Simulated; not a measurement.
**Single-point calculation of CH2FSi2 (charge +1)**

The run: single-point calculation of CH2FSi2, charge +1. Method and program: RKS PBE0-D4/def2-TZVPP.

The geometry comes from this level: PBE0-D4/def2-TZVP.

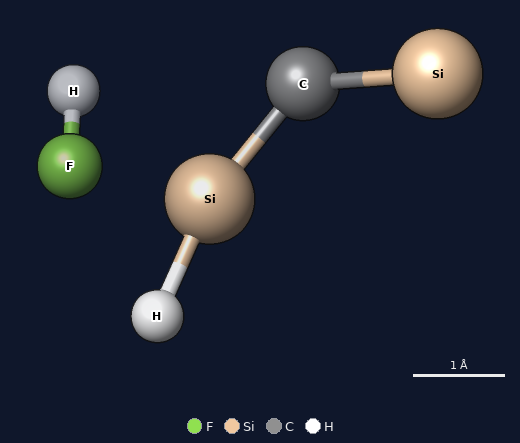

*The input geometry (ball-and-stick view, seen at a tilt).*

The input
```yaml
crystal:
  periodic: [false, false, false]
  atoms:
    - {symbol: F, position_ang: [0.450458, 1.586020, -0.358471]}
    - {symbol: Si, position_ang: [-0.236458, 0.015310, 0.589497]}
    - {symbol: C, position_ang: [-0.086916, -1.292678, -0.393203]}
    - {symbol: Si, position_ang: [-0.565322, -2.883586, 0.029564]}
    - {symbol: H, position_ang: [-0.553367, 0.848061, 1.759136]}
    - {symbol: H, position_ang: [0.767526, 1.398191, -1.227758]}
basis:
  gaussian: {orbitals: def2-TZVPP}
total_charge: 1
hamiltonian: {xc: pbe0, dispersion: d4}
output: {orbitals: {seedname: orbitals}}
```

Hardware: 2 threads of Intel Xeon @ 2.50GHz, 11 GiB of memory available, shared host.

Run as:
```bash
dft run in.yaml --threads 2 --pin off --events-out ev --progress --plain --max-ram 4352MiB
```

Output
```
Functional definition: PBE0
  name "PBE0"
  cite "Adamo & Barone, J. Chem. Phys. 110, 6158 (1999) doi:10.1063/1.478522"
  cite "Perdew, Burke & Ernzerhof, Phys. Rev. Lett. 77, 3865 (1996) doi:10.1103/PhysRevLett.77.3865"
  parent pbe
  parameter a = 0.25
  parameter kappa = 0.804
  parameter beta = 0.06672455060314922
  exchange = (1 - a)*pbe_x(kappa = kappa, mu = beta*pi^2/3) + a*exact_x
  correlation = pbe_c(beta = beta)
1036 factors; their error is unknown
mean field evaluation 1: about -19499.3312 eV, gradient 1.0e2 eV
mean field evaluation 2: about -19441.2113 eV, gradient 1.5e2 eV
mean field evaluation 4: about -19520.6374 eV, gradient 2.5e1 eV
mean field evaluation 8: about -19521.7824 eV, gradient 1.6e-1 eV
mean field evaluation 16: about -19521.8279 eV, gradient 1.1e-4 eV
mean field -19521.82791022 eV, -717.4139433303 hartree, gradient 1.7e-5 eV, S^2 0.000000; 0 other end points of the search recorded, 0 dependent functions left out
reference -19521.82793848 eV, -717.4139443690 hartree; 22, 22 occupied and 152, 152 virtual orbitals, 1036 factors
Total energy: -19521.94401889 eV, -717.4182102453 hartree
```

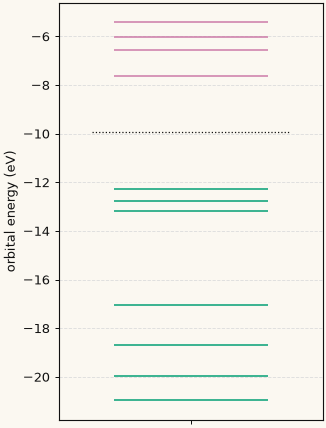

*Orbital energies near the frontier; the dotted line parts filled from empty levels, and levels within 0.02 eV of each other stand side by side.*

Highest filled −12.26 eV, lowest empty −7.62 eV, 4.64 eV apart.

Summary

| quantity | value |
| --- | --- |
| outcome | converged |
| total energy | −19521.9440 eV |
| mean-field energy | −19521.8279 eV |
| dispersion energy | −0.1161 eV |
| SCF solution under orbital rotations | stable |
| HOMO | −12.26 eV |
| LUMO | −7.62 eV |
| wall time | 3 s (CPU time 5.6 s) |
| peak memory | 0.38 GiB |
